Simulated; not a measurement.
**C3H9Cl2GaSi: single points with varied inputs**

Aim: run C3H9Cl2GaSi under a spread of inputs, and see what each costs and gives.

Computed with an electronic-structure code, Gaussian basis. Level: the settings change from run to run.

## (1) The molecule

The structure was relaxed beforehand with PBE0-D4 in a triple-zeta def2 set.

16 atoms, charge 0, spin multiplicity 1.

Atoms are counted from 1 here; the program's logs count them from 0.

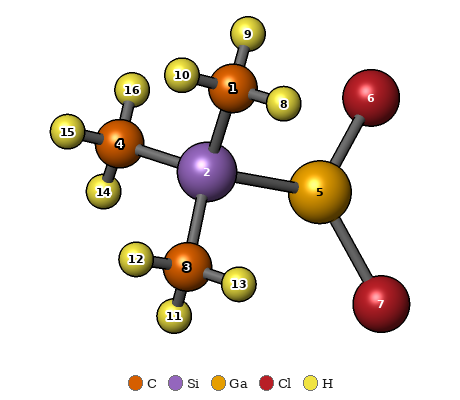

The geometry (carbon orange, silicon purple, gallium amber, chlorine red, hydrogen yellow); atoms are numbered from 1 in the order of the file.

## (2) r2SCAN/STO-3G

Set apart from the defaults: atoms shaken by 0.03 Å, D4 dispersion.

The input, in.yaml:

```yaml
crystal:
  periodic: [false, false, false]
  atoms:
    - {symbol: C, position_ang: [0.440761, 0.842802, 1.628508]}
    - {symbol: Si, position_ang: [0.089217, -0.082740, 0.098102]}
    - {symbol: C, position_ang: [1.395630, -1.215345, -0.416581]}
    - {symbol: C, position_ang: [-1.554952, -1.015368, 0.220510]}
    - {symbol: Ga, position_ang: [-0.279063, 1.559316, -1.672673]}
    - {symbol: Cl, position_ang: [-1.673031, 3.185030, -1.518454]}
    - {symbol: Cl, position_ang: [0.805195, 1.585399, -3.568074]}
    - {symbol: H, position_ang: [1.389540, 1.389045, 1.543520]}
    - {symbol: H, position_ang: [-0.375773, 1.496966, 1.916564]}
    - {symbol: H, position_ang: [0.574488, 0.173216, 2.496738]}
    - {symbol: H, position_ang: [1.224225, -1.799399, -1.395155]}
    - {symbol: H, position_ang: [1.551619, -1.948544, 0.339666]}
    - {symbol: H, position_ang: [2.366387, -0.650230, -0.605556]}
    - {symbol: H, position_ang: [-1.861153, -1.537210, -0.616042]}
    - {symbol: H, position_ang: [-1.495957, -1.735288, 1.016185]}
    - {symbol: H, position_ang: [-2.417460, -0.362011, 0.501070]}
basis:
  gaussian: {orbitals: STO-3G}
hamiltonian: {xc: {name: r2SCAN}, dispersion: d4}
output: {forces: true}
```

The run is started by

```console
$ dft run in.yaml --threads 2 --pin off --events-out ev --progress --plain --max-ram 22528MiB --backend cpu
```

The log of the run (excerpt; [...] marks lines left out):

```text
Functional definition: r2SCAN
  name "r2SCAN"
  cite "Furness, Kaplan, Ning, Perdew & Sun, J. Phys. Chem. Lett. 11, 8208 (2020) doi:10.1021/acs.jpclett.0c02405"
  cite "Furness, Kaplan, Ning, Perdew & Sun, J. Phys. Chem. Lett. 11, 9248 (2020) doi:10.1021/acs.jpclett.0c03077"
  parent r2scan
[...]
808 factors; integrals over basis functions are off by at most 6.0e-5 eV
[...]
mean field -87544.94029122 eV, -3217.2172156107 hartree, gradient 1.3e-6 eV, S^2 0.000000; 10 other end points of the search recorded, 0 dependent functions left out
[...]
reference -87544.94029921 eV, -3217.2172159043 hartree; 53, 53 occupied and 16, 16 virtual orbitals, 808 factors
Total energy: -87545.06825063 eV, -3217.2219180320 hartree
Atom 0 at     0.440761     0.842802     1.628508 Å, force     0.932070    -0.355013     1.703731 eV/Å
Atom 1 at     0.089217    -0.082740     0.098102 Å, force    -2.809736     1.377117    -2.546697 eV/Å
Atom 2 at     1.395630    -1.215345    -0.416581 Å, force     2.460098    -0.450200    -3.251358 eV/Å
Atom 3 at    -1.554952    -1.015368     0.220510 Å, force    -0.136807     2.350995     2.641696 eV/Å
Atom 4 at    -0.279063     1.559316    -1.672673 Å, force    -0.006855     0.565448    -0.671245 eV/Å
Atom 5 at    -1.673031     3.185030    -1.518454 Å, force     1.354042    -1.457428    -0.281062 eV/Å
Atom 6 at     0.805195     1.585399    -3.568074 Å, force    -1.131930     0.093397     1.846690 eV/Å
Atom 7 at     1.389540     1.389045     1.543520 Å, force    -0.321140     0.311811     0.012093 eV/Å
Atom 8 at    -0.375773     1.496966     1.916564 Å, force    -0.125428     0.567140    -0.189896 eV/Å
Atom 9 at     0.574488     0.173216     2.496738 Å, force    -0.010321    -0.076511    -0.306954 eV/Å
Atom 10 at     1.224225    -1.799399    -1.395155 Å, force    -0.175796     1.184743     1.704325 eV/Å
Atom 11 at     1.551619    -1.948544     0.339666 Å, force     0.552598    -0.982832     1.022653 eV/Å
Atom 12 at     2.366387    -0.650230    -0.605556 Å, force    -1.189837    -0.879571     0.546431 eV/Å
Atom 13 at    -1.861153    -1.537210    -0.616042 Å, force    -0.441795    -1.360026    -2.741726 eV/Å
Atom 14 at    -1.495957    -1.735288     1.016185 Å, force     0.195660    -0.712659     0.765013 eV/Å
Atom 15 at    -2.417460    -0.362011     0.501070 Å, force     0.855177    -0.176412    -0.253693 eV/Å
Dipole moment:     0.144425    -0.515867     0.617584 e Å
```

Run time: 17 s. Hardware: 2 threads of AMD EPYC 7R13, shared host.

Largest force 4.102 eV/Å, dipole 3.93 D.

## (3) BCCD(T)/def2-mTZVP

This run has density fitting with def2-universal-jkfit, correlated electrons set to all, high accuracy.

The input, in.yaml:

```yaml
crystal:
  periodic: [false, false, false]
  atoms:
    - {symbol: C, position_ang: [0.434363, 0.864981, 1.635305]}
    - {symbol: Si, position_ang: [0.025870, -0.073323, 0.065935]}
    - {symbol: C, position_ang: [1.416902, -1.225749, -0.421294]}
    - {symbol: C, position_ang: [-1.589094, -1.004095, 0.260750]}
    - {symbol: Ga, position_ang: [-0.282516, 1.549157, -1.691389]}
    - {symbol: Cl, position_ang: [-1.685397, 3.183469, -1.549364]}
    - {symbol: Cl, position_ang: [0.769640, 1.562058, -3.573744]}
    - {symbol: H, position_ang: [1.375747, 1.411749, 1.545410]}
    - {symbol: H, position_ang: [-0.351507, 1.581459, 1.884718]}
    - {symbol: H, position_ang: [0.531676, 0.165278, 2.471278]}
    - {symbol: H, position_ang: [1.191699, -1.748063, -1.353748]}
    - {symbol: H, position_ang: [1.574479, -1.976751, 0.358869]}
    - {symbol: H, position_ang: [2.353829, -0.682169, -0.561591]}
    - {symbol: H, position_ang: [-1.849588, -1.555774, -0.645342]}
    - {symbol: H, position_ang: [-1.503013, -1.725854, 1.079110]}
    - {symbol: H, position_ang: [-2.413080, -0.326392, 0.495106]}
basis:
  gaussian: {orbitals: def2-mTZVP, fitting: {mean_field: def2-universal-jkfit}}
hamiltonian: {xc: {name: HF}}
correlation: {method: bccd_t, electrons: all}
accuracy: high
```

The run is started by

```console
$ dft run in.yaml --threads 2 --pin off --events-out ev --progress --plain --max-ram 22528MiB --backend cuda --devices 0, --max-vram 18GiB
```

The log of the run (excerpt; [...] marks lines left out):

```text
Functional definition: HF
  name "HF"
  cite "Fock, Z. Phys. 61, 126 (1930) doi:10.1007/BF01340294"
  parent pbe
[...]
1037 factors; integrals over basis functions are off by at most 3.4e-1 eV
[...]
mean field -88443.52281059 eV, -3250.2395141163 hartree, gradient 1.8e-8 eV, S^2 0.000000; 0 other end points of the search recorded, 0 dependent functions left out
reference -88443.52281059 eV, -3250.2395141163 hartree; 53, 53 occupied and 133, 133 virtual orbitals, 1037 factors
second order -33.76200660 eV of doubles, -0.00000000 eV of singles
cycle   1  -33.80230064 eV  change   -4.0e-2 eV  update   1.4e-1
[...]
cycle  20  -35.00595920 eV  change    8.4e-9 eV  update   2.4e-9
perturbative correction -1.16705701 eV, -0.0428885541 hartree
Total energy: -88479.69582680 eV, -3251.5688479429 hartree
```

Run time: 34 s. Hardware: 1 × H100 (card shared with other runs) with 2 threads of AMD EPYC 7R13, shared host; peak host memory 0.85 GiB.

## (4) B97M-V/6-31G

Set apart from the defaults: charge +1, multiplicity 2.

in.yaml, as its differences from that of step 3:

```diff
@@ -20,5 +20,6 @@
 basis:
-  gaussian: {orbitals: def2-mTZVP, fitting: {mean_field: def2-universal-jkfit}}
-hamiltonian: {xc: {name: HF}}
-correlation: {method: bccd_t, electrons: all}
-accuracy: high
+  gaussian: {orbitals: 6-31G}
+total_charge: 1
+magnetization: {spin_polarized: true, initial_magnetization: 1}
+hamiltonian: {xc: {name: B97M-V}}
+output: {forces: true}
```

The run is started by

```console
$ dft run in.yaml --threads 2 --pin off --events-out ev --progress --plain --max-ram 22528MiB --backend cpu
```

The log of the run (excerpt; [...] marks lines left out):

```text
Functional definition: B97M-V
  name "B97M-V"
  cite "Mardirossian & Head-Gordon, J. Chem. Phys. 142, 074111 (2015) doi:10.1063/1.4907719"
  cite "Becke, J. Chem. Phys. 107, 8554 (1997) doi:10.1063/1.475007"
  cite "Vydrov & Van Voorhis, J. Chem. Phys. 133, 244103 (2010) doi:10.1063/1.3521275"
  # Of w^i u^j: cxij and so on, Table III.
[...]
  gx(w, u) = cx00 + cx01*u + cx02*u^2 + (cx10 + cx11*u)*w
  gss(w, u) = css00 + css02*u^2 + css10*w + (css32*w^3 + css42*w^4)*u^2
  gos(w, u) = cos00 + cos01*u + cos03*u^3 + cos10*w + cos32*w^3*u^2
[...]
      + integral(e_c_pw_mod_opposite_spin*gos(b97_w_opposite, b97_u_opposite)) + vv10(b, c)
1345 factors; integrals over basis functions are off by at most 1.9e-4 eV
[...]
mean field -88522.54674794 eV, -3253.1435902494 hartree, gradient 6.2e-5 eV, S^2 0.751576; 4 other end points of the search recorded, 0 dependent functions left out
[...]
Atom 6 at     0.769640     1.562058    -3.573744 Å, force     0.398656    -0.310539    -0.262938 eV/Å
Atom 7 at     1.375747     1.411749     1.545410 Å, force    -0.021380    -0.008570     0.157021 eV/Å
Atom 8 at    -0.351507     1.581459     1.884718 Å, force     0.074598    -0.013018     0.156970 eV/Å
Atom 9 at     0.531676     0.165278     2.471278 Å, force    -0.049656    -0.252229    -0.126847 eV/Å
Atom 10 at     1.191699    -1.748063    -1.353748 Å, force     0.114703    -0.105601     0.063113 eV/Å
Atom 11 at     1.574479    -1.976751     0.358869 Å, force    -0.186480     0.070222     0.180380 eV/Å
Atom 12 at     2.353829    -0.682169    -0.561591 Å, force     0.060634    -0.153524     0.027118 eV/Å
Atom 13 at    -1.849588    -1.555774    -0.645342 Å, force    -0.088266    -0.072161     0.111749 eV/Å
Atom 14 at    -1.503013    -1.725854     1.079110 Å, force     0.273663     0.041081     0.089530 eV/Å
Atom 15 at    -2.413080    -0.326392     0.495106 Å, force    -0.068109    -0.146243     0.053168 eV/Å
Dipole moment:     0.163382    -0.835992     0.898055 e Å
```

Run time: 31 s. Hardware: 2 threads of AMD EPYC 7R13, shared host.

Largest force 2.804 eV/Å, ⟨S²⟩ 0.752.

## (5) revPBE/def2-TZVP

Options: charge -1, multiplicity 2, finite nuclei, D3(BJ) dispersion.

in.yaml, as its differences from that of step 4:

```diff
@@ -20,6 +20,6 @@
 basis:
-  gaussian: {orbitals: 6-31G}
-total_charge: 1
+  gaussian: {orbitals: def2-TZVP, nuclear_model: gaussian}
+total_charge: -1
 magnetization: {spin_polarized: true, initial_magnetization: 1}
-hamiltonian: {xc: {name: B97M-V}}
+hamiltonian: {xc: {name: revPBE}, dispersion: d3bj}
 output: {forces: true}
```

The run is started by

```console
$ dft run in.yaml --threads 2 --pin off --events-out ev --progress --plain --max-ram 22528MiB --backend cuda --devices 0, --max-vram 18GiB
```

The log of the run (excerpt; [...] marks lines left out):

```text
Functional definition: revPBE
  name "revPBE"
  cite "Zhang & Yang, Phys. Rev. Lett. 80, 890 (1998) doi:10.1103/PhysRevLett.80.890"
  cite "Perdew, Burke & Ernzerhof, Phys. Rev. Lett. 77, 3865 (1996) doi:10.1103/PhysRevLett.77.3865"
[...]
2068 factors; their error is unknown
[...]
mean field -88554.40290636 eV, -3254.3142824787 hartree, gradient 2.3e-5 eV, S^2 0.754259; 3 other end points of the search recorded, 0 dependent functions left out
[...]
reference -88554.40297740 eV, -3254.3142850892 hartree; 54, 53 occupied and 252, 253 virtual orbitals, 2068 factors
Total energy: -88555.43814859 eV, -3254.3523269287 hartree
Atom 0 at     0.434363     0.864981     1.635305 Å, force     0.074891    -0.283329     0.500174 eV/Å
Atom 1 at     0.025870    -0.073323     0.065935 Å, force    -0.273375     1.582069    -1.754806 eV/Å
[...]
Atom 6 at     0.769640     1.562058    -3.573744 Å, force     0.687673     0.052754    -1.299838 eV/Å
Atom 7 at     1.375747     1.411749     1.545410 Å, force     0.138286     0.092898    -0.153717 eV/Å
Atom 8 at    -0.351507     1.581459     1.884718 Å, force    -0.193703     0.169388    -0.016579 eV/Å
Atom 9 at     0.531676     0.165278     2.471278 Å, force     0.028095    -0.207119     0.523333 eV/Å
Atom 10 at     1.191699    -1.748063    -1.353748 Å, force    -0.102671    -0.079153    -0.203898 eV/Å
Atom 11 at     1.574479    -1.976751     0.358869 Å, force     0.117008    -0.302435     0.216666 eV/Å
Atom 12 at     2.353829    -0.682169    -0.561591 Å, force     0.155187     0.174837    -0.016610 eV/Å
Atom 13 at    -1.849588    -1.555774    -0.645342 Å, force     0.030449     0.002426    -0.227679 eV/Å
Atom 14 at    -1.503013    -1.725854     1.079110 Å, force    -0.148098    -0.395270     0.424437 eV/Å
Atom 15 at    -2.413080    -0.326392     0.495106 Å, force    -0.141841     0.211652     0.003657 eV/Å
Dipole moment:     0.128979    -0.625429     0.658671 e Å
```

Wall time 5.5 s (1 × H100 (card shared with other runs) with 2 threads of AMD EPYC 7R13, shared host); peak host memory 0.94 GiB.

Largest force 2.378 eV/Å, ⟨S²⟩ 0.754.

## (6) PBE0-DH/cc-pVTZ-DK

Options: atoms shaken by 0.03 Å.

The input, in.yaml:

```yaml
crystal:
  periodic: [false, false, false]
  atoms:
    - {symbol: C, position_ang: [0.409007, 0.880111, 1.661622]}
    - {symbol: Si, position_ang: [0.065440, -0.051237, 0.092287]}
    - {symbol: C, position_ang: [1.436786, -1.235409, -0.447332]}
    - {symbol: C, position_ang: [-1.539063, -1.051347, 0.288455]}
    - {symbol: Ga, position_ang: [-0.275469, 1.572065, -1.693066]}
    - {symbol: Cl, position_ang: [-1.736946, 3.191722, -1.538674]}
    - {symbol: Cl, position_ang: [0.757434, 1.522330, -3.576293]}
    - {symbol: H, position_ang: [1.377026, 1.430980, 1.581207]}
    - {symbol: H, position_ang: [-0.381682, 1.532424, 1.843353]}
    - {symbol: H, position_ang: [0.505467, 0.113067, 2.471845]}
    - {symbol: H, position_ang: [1.184783, -1.711947, -1.339558]}
    - {symbol: H, position_ang: [1.549395, -1.971115, 0.383128]}
    - {symbol: H, position_ang: [2.277285, -0.706418, -0.558105]}
    - {symbol: H, position_ang: [-1.820174, -1.529178, -0.686799]}
    - {symbol: H, position_ang: [-1.491761, -1.748718, 1.071022]}
    - {symbol: H, position_ang: [-2.443137, -0.306969, 0.492676]}
basis:
  gaussian: {orbitals: cc-pVTZ-DK}
hamiltonian: {xc: {name: PBE0-DH}}
output: {forces: true}
```

Launched as before.

The log of the run (excerpt; [...] marks lines left out):

```text
Functional definition: PBE0-DH
  name "PBE0-DH"
  cite "Brémond & Adamo, J. Chem. Phys. 135, 024106 (2011) doi:10.1063/1.3604569"
  cite "Perdew, Burke & Ernzerhof, Phys. Rev. Lett. 77, 3865 (1996) doi:10.1103/PhysRevLett.77.3865"
[...]
2075 factors; integrals over basis functions are off by at most 1.3e-3 eV
[...]
mean field -89145.62723429 eV, -3276.0413757837 hartree, gradient 7.0e-6 eV, S^2 0.000000; 0 other end points of the search recorded, 0 dependent functions left out
27 core orbitals not correlated: weight in the atoms' cores, before any rotation towards them, 1.000 or more for the frozen orbitals, at most 0.000 for the correlated occupied ones
reference -89145.62726044 eV, -3276.0413767447 hartree; 26, 26 occupied and 308, 308 virtual orbitals, 2075 factors
second order -39.86825323 eV of doubles, -0.00000000 eV of singles
[...]
Atom 6 at     0.757434     1.522330    -3.576293 Å, force    -0.074246     0.070847     0.073310 eV/Å
Atom 7 at     1.377026     1.430980     1.581207 Å, force    -0.856017    -0.343653     0.222799 eV/Å
Atom 8 at    -0.381682     1.532424     1.843353 Å, force    -1.225112     1.163813     0.567915 eV/Å
Atom 9 at     0.505467     0.113067     2.471845 Å, force    -0.128984     0.828562    -0.500294 eV/Å
Atom 10 at     1.184783    -1.711947    -1.339558 Å, force    -0.391482    -0.884864    -1.375399 eV/Å
Atom 11 at     1.549395    -1.971115     0.383128 Å, force     0.054229     0.397982    -0.745718 eV/Å
Atom 12 at     2.277285    -0.706418    -0.558105 Å, force     3.456673     1.794158    -0.456665 eV/Å
Atom 13 at    -1.820174    -1.529178    -0.686799 Å, force     0.374816     0.157314     1.010007 eV/Å
Atom 14 at    -1.491761    -1.748718     1.071022 Å, force     0.048010    -1.029482     0.979672 eV/Å
Atom 15 at    -2.443137    -0.306969     0.492676 Å, force     1.933223    -1.573569    -0.223080 eV/Å
Dipole moment:     0.200963    -0.617558     0.684933 e Å
```

Run time: 6.5 s. Hardware: 1 × H100 (card shared with other runs) with 2 threads of AMD EPYC 7R13, shared host; peak host memory 2.2 GiB.

Largest force 4.238 eV/Å, dipole 4.53 D.

## (7) HSE06/def2-TZVP

This run has charge +1, multiplicity 2, restricted open-shell orbitals.

The input, in.yaml:

```yaml
crystal:
  periodic: [false, false, false]
  atoms:
    - {symbol: C, position_ang: [0.434363, 0.864981, 1.635305]}
    - {symbol: Si, position_ang: [0.025870, -0.073323, 0.065935]}
    - {symbol: C, position_ang: [1.416902, -1.225749, -0.421294]}
    - {symbol: C, position_ang: [-1.589094, -1.004095, 0.260750]}
    - {symbol: Ga, position_ang: [-0.282516, 1.549157, -1.691389]}
    - {symbol: Cl, position_ang: [-1.685397, 3.183469, -1.549364]}
    - {symbol: Cl, position_ang: [0.769640, 1.562058, -3.573744]}
    - {symbol: H, position_ang: [1.375747, 1.411749, 1.545410]}
    - {symbol: H, position_ang: [-0.351507, 1.581459, 1.884718]}
    - {symbol: H, position_ang: [0.531676, 0.165278, 2.471278]}
    - {symbol: H, position_ang: [1.191699, -1.748063, -1.353748]}
    - {symbol: H, position_ang: [1.574479, -1.976751, 0.358869]}
    - {symbol: H, position_ang: [2.353829, -0.682169, -0.561591]}
    - {symbol: H, position_ang: [-1.849588, -1.555774, -0.645342]}
    - {symbol: H, position_ang: [-1.503013, -1.725854, 1.079110]}
    - {symbol: H, position_ang: [-2.413080, -0.326392, 0.495106]}
basis:
  gaussian: {orbitals: def2-TZVP}
total_charge: 1
magnetization: {spin_polarized: false, initial_magnetization: 1}
hamiltonian: {xc: {name: HSE06}}
```

Same command.

The log of the run (excerpt; [...] marks lines left out):

```text
Functional definition: HSE06
  name "HSE06"
  cite "Heyd, Scuseria & Ernzerhof, J. Chem. Phys. 118, 8207 (2003) doi:10.1063/1.1564060"
  cite "Krukau, Vydrov, Izmaylov & Scuseria, J. Chem. Phys. 125, 224106 (2006) doi:10.1063/1.2404663"
  cite "Heyd & Scuseria, J. Chem. Phys. 120, 7274 (2004) doi:10.1063/1.1668634"
  cite "Ernzerhof & Perdew, J. Chem. Phys. 109, 3313 (1998) doi:10.1063/1.476928"
  cite "Perdew, Burke & Ernzerhof, Phys. Rev. Lett. 77, 3865 (1996) doi:10.1103/PhysRevLett.77.3865"
  parent pbe
[...]
  # The whole range is PBE's own exchange, as in plane waves. The composition of these papers is wPBEh.
[...]
2153 factors; their error is unknown
135 factors; integrals over basis functions are off by at most 2.9e-7 eV
[...]
mean field -88533.17041508 eV, -3253.5340028159 hartree, gradient 5.7e-5 eV, S^2 0.750000; 8 other end points of the search recorded, 0 dependent functions left out
reference -88533.17046733 eV, -3253.5340047361 hartree; 53, 52 occupied and 253, 254 virtual orbitals, 2153 factors
Total energy: -88533.17046733 eV, -3253.5340047361 hartree
```

Run time: 6 s. Hardware: 1 × H100 (card shared with other runs) with 2 threads of AMD EPYC 7R13, shared host; peak host memory 0.96 GiB.

## (8) rPW86-PBE/ANO-RCC-VTZP

Options: multiplicity 3, atoms shaken by 0.03 Å, finite nuclei, high accuracy, the search for lower states set to off.

The input, in.yaml:

```yaml
crystal:
  periodic: [false, false, false]
  atoms:
    - {symbol: C, position_ang: [0.511124, 0.875465, 1.643693]}
    - {symbol: Si, position_ang: [-0.011314, -0.050345, 0.144166]}
    - {symbol: C, position_ang: [1.394063, -1.238673, -0.424573]}
    - {symbol: C, position_ang: [-1.574352, -1.018192, 0.275636]}
    - {symbol: Ga, position_ang: [-0.294982, 1.547196, -1.728124]}
    - {symbol: Cl, position_ang: [-1.679148, 3.202148, -1.572066]}
    - {symbol: Cl, position_ang: [0.751723, 1.555275, -3.613874]}
    - {symbol: H, position_ang: [1.399054, 1.389675, 1.567730]}
    - {symbol: H, position_ang: [-0.321147, 1.560876, 1.857585]}
    - {symbol: H, position_ang: [0.525063, 0.098667, 2.456212]}
    - {symbol: H, position_ang: [1.189505, -1.738812, -1.387632]}
    - {symbol: H, position_ang: [1.604184, -1.953522, 0.338558]}
    - {symbol: H, position_ang: [2.377158, -0.682423, -0.542147]}
    - {symbol: H, position_ang: [-1.889061, -1.573368, -0.634357]}
    - {symbol: H, position_ang: [-1.498059, -1.728413, 1.093683]}
    - {symbol: H, position_ang: [-2.387779, -0.306558, 0.479936]}
basis:
  gaussian: {orbitals: ANO-RCC-VTZP, nuclear_model: gaussian}
magnetization: {spin_polarized: true, initial_magnetization: 2}
hamiltonian: {xc: {name: rPW86-PBE}}
accuracy: high
scf: {lower_state_search: off}
```

Launched as before.

The log of the run (excerpt; [...] marks lines left out):

```text
Functional definition: rPW86-PBE
  name "rPW86-PBE"
  cite "Murray, Lee & Langreth, J. Chem. Theory Comput. 5, 2754 (2009) doi:10.1021/ct900365q"
  cite "Perdew, Burke & Ernzerhof, Phys. Rev. Lett. 77, 3865 (1996) doi:10.1103/PhysRevLett.77.3865"
  parent pbe
[...]
6738 factors; integrals over basis functions are off by at most 4.3e-9 eV
[...]
mean field -89236.26311945 eV, -3279.3721831280 hartree, gradient 8.8e-8 eV, S^2 2.002536; 0 other end points of the search recorded, 0 dependent functions left out
reference -89236.26314358 eV, -3279.3721840148 hartree; 54, 52 occupied and 307, 309 virtual orbitals, 6738 factors
Total energy: -89236.26314358 eV, -3279.3721840148 hartree
Relativity: scalar
Checks for a lower state left out: stability, starts, cluster_reference, orbital_swaps, neighbouring_geometries, increment
```

Run time: 1.7 min. Hardware: 1 × H100 (card shared with other runs) with 2 threads of AMD EPYC 7R13, shared host; peak host memory 2.4 GiB.

⟨S²⟩ 2.003.

(Part 1 of 2 ends here.)
